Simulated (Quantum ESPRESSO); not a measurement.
**Ni3Si: relaxation of cell and atoms (part 1 of 4)**

- system: Ni3Si (4 atoms in the cell)
- method: Kohn-Sham DFT of a periodic cell, LDA, GBRV 1.5 LDA, no spin polarisation (Quantum ESPRESSO 7.5)

The structure derives from an entry of the Crystallography Open Database.

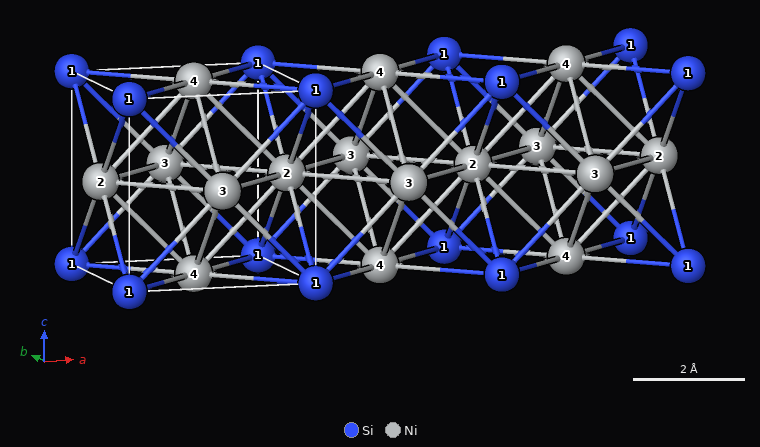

**Figure 1.** The structure (ball-and-stick view of the cell of the calculation, repeated 3 × 1 × 1, seen slightly off an axis; atoms are numbered from 1 in the order of the input). Near neighbours in the crystal (not all of them lie inside the picture): Si has 12 Ni at 2.50 Å; Ni has 8 Ni at 2.50 Å and 4 Si at 2.50 Å.

**The input**
```
&CONTROL
  calculation = 'vc-relax'
  prefix = 'pwscf'
  outdir = './tmp'
  pseudo_dir = './pseudo'
  tprnfor = .true.
  tstress = .true.
  disk_io = 'low'
  nstep = 40
  forc_conv_thr = 0.0004
  etot_conv_thr = 1d-05
/
&SYSTEM
  ibrav = 0
  nat = 4
  ntyp = 2
  ecutwfc = 45
  ecutrho = 360
  nbnd = 39
  occupations = 'smearing'
  smearing = 'mp'
  degauss = 0.00367493
/
&ELECTRONS
  conv_thr = 8d-10
  electron_maxstep = 120
  mixing_beta = 0.5
/
&IONS
  ion_dynamics = 'bfgs'
/
&CELL
  cell_dynamics = 'bfgs'
  press = 0
  press_conv_thr = 0.3
/
ATOMIC_SPECIES
Si    28.0850 si_lda_v1.uspp.F.UPF
Ni    58.6934 ni_lda_v1.4.uspp.F.UPF
CELL_PARAMETERS angstrom
   3.5420000000    0.0000000000    0.0000000000
   0.0000000000    3.5420000000    0.0000000000
   0.0000000000    0.0000000000    3.5420000000
ATOMIC_POSITIONS crystal
Si     0.0000000000    0.0000000000    0.0000000000
Ni     0.0000000000    0.5000000000    0.5000000000
Ni     0.5000000000    0.0000000000    0.5000000000
Ni     0.5000000000    0.5000000000    0.0000000000
K_POINTS automatic
12 12 12 0 0 0
```

Run on 4 threads of Intel Xeon @ 2.50GHz (Skylake/Cascade Lake), 96 GiB of memory available, shared host.

Launch command:
```bash
OMP_NUM_THREADS=1 mpirun -n 4 pw.x -nk 4 -in pw.in > pw.out
```

**The program's output**
```
This program is part of the open-source Quantum ESPRESSO suite
     for quantum simulation of materials; please cite
         "P. Giannozzi et al., J. Phys.:Condens. Matter 21 395502 (2009);
         "P. Giannozzi et al., J. Phys.:Condens. Matter 29 465901 (2017);
         "P. Giannozzi et al., J. Chem. Phys. 152 154105 (2020);
          URL
     in publications or presentations arising from this work. More details at

     Message from routine setup:
     using ibrav=0 with symmetry is DISCOURAGED, use correct ibrav instead

     K-points division:     npool     =       4
     Subspace diagonalization in iterative solution of the eigenvalue problem:
     a serial algorithm will be used

     G-vector sticks info
     --------------------
     sticks:   dense  smooth     PW     G-vecs:    dense   smooth      PW
     Sum        1281     641    197                34505    12197    2109

     Using Slab Decomposition

     bravais-lattice index     =            0
     lattice parameter (alat)  =       6.6934  a.u.
     unit-cell volume          =     299.8764 (a.u.)^3
     number of atoms/cell      =            4
     number of atomic types    =            2
     number of electrons       =        58.00
     number of Kohn-Sham states=           39
     kinetic-energy cutoff     =      45.0000  Ry
     charge density cutoff     =     360.0000  Ry
     scf convergence threshold =      8.0E-10
     mixing beta               =       0.5000
     number of iterations used =            8  plain     mixing
     energy convergence thresh.=      1.0E-05
     force convergence thresh. =      4.0E-04
     press convergence thresh. =      3.0E-01
     Exchange-correlation=  SLA  PZ   NOGX NOGC
                           (   1   1   0   0   0   0   0)
     nstep                     =           40

     celldm(1)=   6.693410  celldm(2)=   0.000000  celldm(3)=   0.000000
     celldm(4)=   0.000000  celldm(5)=   0.000000  celldm(6)=   0.000000

     crystal axes: (cart. coord. in units of alat)
               a(1) = (   1.000000   0.000000   0.000000 )
               a(2) = (   0.000000   1.000000   0.000000 )
               a(3) = (   0.000000   0.000000   1.000000 )

     reciprocal axes: (cart. coord. in units 2 pi/alat)
               b(1) = (  1.000000  0.000000  0.000000 )
               b(2) = (  0.000000  1.000000  0.000000 )
               b(3) = (  0.000000  0.000000  1.000000 )

     PseudoPot. # 1 for Si read from file:
     si_lda_v1.uspp.F.UPF
     Pseudo is Ultrasoft + core correction, Zval =  4.0
     Generated by new atomic code, or converted to UPF format
     Using radial grid of  899 points,  6 beta functions with:
                l(1) =   0
                l(2) =   0
                l(3) =   1
                l(4) =   1
                l(5) =   2
                l(6) =   2
     Q(r) pseudized with  8 coefficients,  rinner =    0.900   0.900   0.900
                                                       0.900   0.900

     PseudoPot. # 2 for Ni read from file:
     ni_lda_v1.4.uspp.F.UPF
     Pseudo is Ultrasoft + core correction, Zval = 18.0
     Generated by new atomic code, or converted to UPF format
     Using radial grid of  865 points,  6 beta functions with:
                l(1) =   0
                l(2) =   0
                l(3) =   1
                l(4) =   1
                l(5) =   2
                l(6) =   2
     Q(r) pseudized with 10 coefficients,  rinner =    0.980   0.980   0.980
                                                       0.980   0.980

     atomic species   valence    mass     pseudopotential
     Si                4.00    28.08500     Si( 1.00)
     Ni               18.00    58.69340     Ni( 1.00)

     48 Sym. Ops., with inversion, found

   Cartesian axes

     site n.     atom                  positions (alat units)
         1        Si     tau(   1) = (   0.0000000   0.0000000   0.0000000  )
         2        Ni     tau(   2) = (   0.0000000   0.5000000   0.5000000  )
         3        Ni     tau(   3) = (   0.5000000   0.0000000   0.5000000  )
         4        Ni     tau(   4) = (   0.5000000   0.5000000   0.0000000  )

     number of k points=    84  Methfessel-Paxton smearing, width (Ry)=  0.0037
                       cart. coord. in units 2pi/alat
        k(    1) = (   0.0000000   0.0000000   0.0000000), wk =   0.0011574
        k(    2) = (   0.0000000   0.0000000   0.0833333), wk =   0.0069444
        k(    3) = (   0.0000000   0.0000000   0.1666667), wk =   0.0069444
        k(    4) = (   0.0000000   0.0000000   0.2500000), wk =   0.0069444
        k(    5) = (   0.0000000   0.0000000   0.3333333), wk =   0.0069444
        k(    6) = (   0.0000000   0.0000000   0.4166667), wk =   0.0069444
        k(    7) = (   0.0000000   0.0000000  -0.5000000), wk =   0.0034722
        k(    8) = (   0.0000000   0.0833333   0.0833333), wk =   0.0138889
        k(    9) = (   0.0000000   0.0833333   0.1666667), wk =   0.0277778
        k(   10) = (   0.0000000   0.0833333   0.2500000), wk =   0.0277778
        k(   11) = (   0.0000000   0.0833333   0.3333333), wk =   0.0277778
        k(   12) = (   0.0000000   0.0833333   0.4166667), wk =   0.0277778
        k(   13) = (   0.0000000   0.0833333  -0.5000000), wk =   0.0138889
        k(   14) = (   0.0000000   0.1666667   0.1666667), wk =   0.0138889
        k(   15) = (   0.0000000   0.1666667   0.2500000), wk =   0.0277778
        k(   16) = (   0.0000000   0.1666667   0.3333333), wk =   0.0277778
        k(   17) = (   0.0000000   0.1666667   0.4166667), wk =   0.0277778
        k(   18) = (   0.0000000   0.1666667  -0.5000000), wk =   0.0138889
        k(   19) = (   0.0000000   0.2500000   0.2500000), wk =   0.0138889
        k(   20) = (   0.0000000   0.2500000   0.3333333), wk =   0.0277778
        k(   21) = (   0.0000000   0.2500000   0.4166667), wk =   0.0277778
        k(   22) = (   0.0000000   0.2500000  -0.5000000), wk =   0.0138889
        k(   23) = (   0.0000000   0.3333333   0.3333333), wk =   0.0138889
        k(   24) = (   0.0000000   0.3333333   0.4166667), wk =   0.0277778
        k(   25) = (   0.0000000   0.3333333  -0.5000000), wk =   0.0138889
        k(   26) = (   0.0000000   0.4166667   0.4166667), wk =   0.0138889
        k(   27) = (   0.0000000   0.4166667  -0.5000000), wk =   0.0138889
        k(   28) = (   0.0000000  -0.5000000  -0.5000000), wk =   0.0034722
        k(   29) = (   0.0833333   0.0833333   0.0833333), wk =   0.0092593
        k(   30) = (   0.0833333   0.0833333   0.1666667), wk =   0.0277778
        k(   31) = (   0.0833333   0.0833333   0.2500000), wk =   0.0277778
        k(   32) = (   0.0833333   0.0833333   0.3333333), wk =   0.0277778
        k(   33) = (   0.0833333   0.0833333   0.4166667), wk =   0.0277778
        k(   34) = (   0.0833333   0.0833333  -0.5000000), wk =   0.0138889
        k(   35) = (   0.0833333   0.1666667   0.1666667), wk =   0.0277778
        k(   36) = (   0.0833333   0.1666667   0.2500000), wk =   0.0555556
        k(   37) = (   0.0833333   0.1666667   0.3333333), wk =   0.0555556
        k(   38) = (   0.0833333   0.1666667   0.4166667), wk =   0.0555556
        k(   39) = (   0.0833333   0.1666667  -0.5000000), wk =   0.0277778
        k(   40) = (   0.0833333   0.2500000   0.2500000), wk =   0.0277778
        k(   41) = (   0.0833333   0.2500000   0.3333333), wk =   0.0555556
        k(   42) = (   0.0833333   0.2500000   0.4166667), wk =   0.0555556
        k(   43) = (   0.0833333   0.2500000  -0.5000000), wk =   0.0277778
        k(   44) = (   0.0833333   0.3333333   0.3333333), wk =   0.0277778
        k(   45) = (   0.0833333   0.3333333   0.4166667), wk =   0.0555556
        k(   46) = (   0.0833333   0.3333333  -0.5000000), wk =   0.0277778
        k(   47) = (   0.0833333   0.4166667   0.4166667), wk =   0.0277778
        k(   48) = (   0.0833333   0.4166667  -0.5000000), wk =   0.0277778
        k(   49) = (   0.0833333  -0.5000000  -0.5000000), wk =   0.0069444
        k(   50) = (   0.1666667   0.1666667   0.1666667), wk =   0.0092593
        k(   51) = (   0.1666667   0.1666667   0.2500000), wk =   0.0277778
        k(   52) = (   0.1666667   0.1666667   0.3333333), wk =   0.0277778
        k(   53) = (   0.1666667   0.1666667   0.4166667), wk =   0.0277778
        k(   54) = (   0.1666667   0.1666667  -0.5000000), wk =   0.0138889
        k(   55) = (   0.1666667   0.2500000   0.2500000), wk =   0.0277778
        k(   56) = (   0.1666667   0.2500000   0.3333333), wk =   0.0555556
        k(   57) = (   0.1666667   0.2500000   0.4166667), wk =   0.0555556
        k(   58) = (   0.1666667   0.2500000  -0.5000000), wk =   0.0277778
        k(   59) = (   0.1666667   0.3333333   0.3333333), wk =   0.0277778
        k(   60) = (   0.1666667   0.3333333   0.4166667), wk =   0.0555556
        k(   61) = (   0.1666667   0.3333333  -0.5000000), wk =   0.0277778
        k(   62) = (   0.1666667   0.4166667   0.4166667), wk =   0.0277778
        k(   63) = (   0.1666667   0.4166667  -0.5000000), wk =   0.0277778
        k(   64) = (   0.1666667  -0.5000000  -0.5000000), wk =   0.0069444
        k(   65) = (   0.2500000   0.2500000   0.2500000), wk =   0.0092593
        k(   66) = (   0.2500000   0.2500000   0.3333333), wk =   0.0277778
        k(   67) = (   0.2500000   0.2500000   0.4166667), wk =   0.0277778
        k(   68) = (   0.2500000   0.2500000  -0.5000000), wk =   0.0138889
        k(   69) = (   0.2500000   0.3333333   0.3333333), wk =   0.0277778
        k(   70) = (   0.2500000   0.3333333   0.4166667), wk =   0.0555556
        k(   71) = (   0.2500000   0.3333333  -0.5000000), wk =   0.0277778
        k(   72) = (   0.2500000   0.4166667   0.4166667), wk =   0.0277778
        k(   73) = (   0.2500000   0.4166667  -0.5000000), wk =   0.0277778
        k(   74) = (   0.2500000  -0.5000000  -0.5000000), wk =   0.0069444
        k(   75) = (   0.3333333   0.3333333   0.3333333), wk =   0.0092593
        k(   76) = (   0.3333333   0.3333333   0.4166667), wk =   0.0277778
        k(   77) = (   0.3333333   0.3333333  -0.5000000), wk =   0.0138889
        k(   78) = (   0.3333333   0.4166667   0.4166667), wk =   0.0277778
        k(   79) = (   0.3333333   0.4166667  -0.5000000), wk =   0.0277778
        k(   80) = (   0.3333333  -0.5000000  -0.5000000), wk =   0.0069444
        k(   81) = (   0.4166667   0.4166667   0.4166667), wk =   0.0092593
        k(   82) = (   0.4166667   0.4166667  -0.5000000), wk =   0.0138889
        k(   83) = (   0.4166667  -0.5000000  -0.5000000), wk =   0.0069444
        k(   84) = (  -0.5000000  -0.5000000  -0.5000000), wk =   0.0011574

     Dense  grid:    34505 G-vectors     FFT dimensions: (  45,  45,  45)

     Smooth grid:    12197 G-vectors     FFT dimensions: (  30,  30,  30)

     Check: negative core charge=   -0.000006

     Initial potential from superposition of free atoms

     starting charge      51.9994, renormalised to      58.0000
     Starting wfcs are   43 randomized atomic wfcs

     Self-consistent Calculation

     iteration #  1     ecut=    45.00 Ry     beta= 0.50
     Davidson diagonalization with overlap
     ethr =  1.00E-02,  avg # of iterations =  6.3

     total energy              =    -970.97011752 Ry
     estimated scf accuracy    <     138.88230583 Ry

     iteration #  2     ecut=    45.00 Ry     beta= 0.50
     Davidson diagonalization with overlap
     ethr =  1.00E-02,  avg # of iterations =  3.1

     total energy              =   -1037.41282177 Ry
     estimated scf accuracy    <      98.24258110 Ry

     iteration #  3     ecut=    45.00 Ry     beta= 0.50
     Davidson diagonalization with overlap
     ethr =  1.00E-02,  avg # of iterations =  2.1

     total energy              =   -1039.95222570 Ry
     estimated scf accuracy    <      17.41074617 Ry

     iteration #  4     ecut=    45.00 Ry     beta= 0.50
     Davidson diagonalization with overlap
     ethr =  1.00E-02,  avg # of iterations =  2.1

     total energy              =   -1039.31020718 Ry
     estimated scf accuracy    <       5.30346747 Ry

     iteration #  5     ecut=    45.00 Ry     beta= 0.50
     Davidson diagonalization with overlap
     ethr =  9.14E-03,  avg # of iterations =  2.1

     total energy              =   -1038.76578072 Ry
     estimated scf accuracy    <       2.22619173 Ry

     iteration #  6     ecut=    45.00 Ry     beta= 0.50
     Davidson diagonalization with overlap
     ethr =  3.84E-03,  avg # of iterations =  2.0

     total energy              =   -1039.48061638 Ry
     estimated scf accuracy    <       0.65389793 Ry

     iteration #  7     ecut=    45.00 Ry     beta= 0.50
     Davidson diagonalization with overlap
     ethr =  1.13E-03,  avg # of iterations =  1.2

     total energy              =   -1039.37385401 Ry
     estimated scf accuracy    <       0.62059766 Ry

     iteration #  8     ecut=    45.00 Ry     beta= 0.50
     Davidson diagonalization with overlap
     ethr =  1.07E-03,  avg # of iterations =  1.1

     total energy              =   -1039.35372586 Ry
     estimated scf accuracy    <       0.15397416 Ry

     iteration #  9     ecut=    45.00 Ry     beta= 0.50
     Davidson diagonalization with overlap
     ethr =  2.65E-04,  avg # of iterations =  2.4

     total energy              =   -1039.36494445 Ry
     estimated scf accuracy    <       0.01109532 Ry

     iteration # 10     ecut=    45.00 Ry     beta= 0.50
     Davidson diagonalization with overlap
     ethr =  1.91E-05,  avg # of iterations =  3.3

     total energy              =   -1039.36833765 Ry
     estimated scf accuracy    <       0.00381646 Ry

[... 45 further cycles ...]
     iteration # 11     ecut=    45.00 Ry     beta= 0.50
     Davidson diagonalization with overlap
     ethr =  5.33E-06,  avg # of iterations =  1.0

     total energy              =   -1039.38809013 Ry
     estimated scf accuracy    <       0.00027666 Ry

     iteration # 12     ecut=    45.00 Ry     beta= 0.50
     Davidson diagonalization with overlap
     ethr =  4.77E-07,  avg # of iterations =  2.1

     total energy              =   -1039.38814382 Ry
     estimated scf accuracy    <       0.00015620 Ry

     iteration # 13     ecut=    45.00 Ry     beta= 0.50
     Davidson diagonalization with overlap
     ethr =  2.69E-07,  avg # of iterations =  2.0

     total energy              =   -1039.38817602 Ry
     estimated scf accuracy    <       0.00001373 Ry

     iteration # 14     ecut=    45.00 Ry     beta= 0.50
     Davidson diagonalization with overlap
     ethr =  2.37E-08,  avg # of iterations =  1.8

     total energy              =   -1039.38817200 Ry
     estimated scf accuracy    <       0.00000897 Ry

     iteration # 15     ecut=    45.00 Ry     beta= 0.50
     Davidson diagonalization with overlap
     ethr =  1.55E-08,  avg # of iterations =  2.0

     total energy              =   -1039.38817425 Ry
     estimated scf accuracy    <       0.00000600 Ry

     iteration # 16     ecut=    45.00 Ry     beta= 0.50
     Davidson diagonalization with overlap
     ethr =  1.03E-08,  avg # of iterations =  1.7

     total energy              =   -1039.38817495 Ry
     estimated scf accuracy    <       0.00000003 Ry

     iteration # 17     ecut=    45.00 Ry     beta= 0.50
     Davidson diagonalization with overlap
     ethr =  4.64E-11,  avg # of iterations =  4.3

     total energy              =   -1039.38817497 Ry
     estimated scf accuracy    <          2.0E-09 Ry

     iteration # 18     ecut=    45.00 Ry     beta= 0.50
     Davidson diagonalization with overlap
     ethr =  3.44E-12,  avg # of iterations =  1.5

     total energy              =   -1039.38817497 Ry
     estimated scf accuracy    <          3.0E-10 Ry

     iteration # 19     ecut=    45.00 Ry     beta= 0.50
     Davidson diagonalization with overlap
     ethr =  5.25E-13,  avg # of iterations =  1.2

     total energy              =   -1039.38817497 Ry
     estimated scf accuracy    <          4.5E-11 Ry

     iteration # 20     ecut=    45.00 Ry     beta= 0.50
     Davidson diagonalization with overlap
     ethr =  1.00E-13,  avg # of iterations =  2.0

     End of self-consistent calculation

          k = 0.0000 0.0000 0.0000 (  1357 PWs)   bands (ev):

   -84.1929 -84.1424 -84.1424 -45.1203 -45.1203 -45.1203 -45.0423 -45.0423
   -45.0423 -44.8501 -44.8501 -44.8501   5.8678  12.9722  13.8404  13.8404
    14.3937  14.3937  14.3937  16.6207  16.6207  16.6207  17.3807  17.3807
    17.3807  17.6649  17.6649  18.0352  18.3870  18.3870  18.3870  23.7243
    25.0031  25.0031  29.2785  29.2785  29.2785  32.8775  32.8775

          k = 0.0000 0.0000 0.0861 (  1362 PWs)   bands (ev):

   -84.1921 -84.1431 -84.1424 -45.1186 -45.1186 -45.1179 -45.0429 -45.0429
   -45.0425 -44.8529 -44.8513 -44.8513   5.9545  12.9967  13.7276  13.9035
    14.3902  14.3902  14.4196  16.4440  16.4440  16.5914  17.0999  17.4621
    17.4621  17.6666  17.6826  17.9970  18.3871  18.5537  18.5537  23.9099
    24.9796  25.2646  29.0183  29.0183  29.0824  31.7757  31.7757

          k = 0.0000 0.0000 0.1721 (  1366 PWs)   bands (ev):

   -84.1899 -84.1453 -84.1424 -45.1136 -45.1136 -45.1112 -45.0445 -45.0445
   -45.0429 -44.8607 -44.8546 -44.8546   6.2113  12.9284  13.4903  14.0862
    14.3754  14.3754  14.4945  16.1674  16.1674  16.5073  16.6433  17.4523
    17.4523  17.5967  17.6669  17.8872  18.3874  19.0672  19.0672  24.0870
    24.9111  26.1315  28.1327  28.1327  28.7178  31.5745  31.7026

          k = 0.0000 0.0000 0.2582 (  1386 PWs)   bands (ev):

   -84.1864 -84.1488 -84.1423 -45.1061 -45.1061 -45.1011 -45.0474 -45.0474
   -45.0435 -44.8722 -44.8593 -44.8593   6.6267  12.3230  13.5517  14.3413
    14.3413  14.3658  14.6084  15.9730  15.9730  16.3338  16.3808  17.3060
    17.3060  17.4163  17.6159  17.7590  18.3877  19.8184  19.8184  24.0891
    24.8063  26.8625  26.8939  26.8939  29.0112  30.8468  32.0312

          k = 0.0000 0.0000 0.3443 (  1390 PWs)   bands (ev):
```

The LDA cell relaxation behind this (4 atoms in its input) needed 2.8 min of wall time on 4 MPI ranks of Intel Xeon Platinum 8259CL (Skylake/Cascade Lake). The machine was shared with other jobs, which can slow a run.
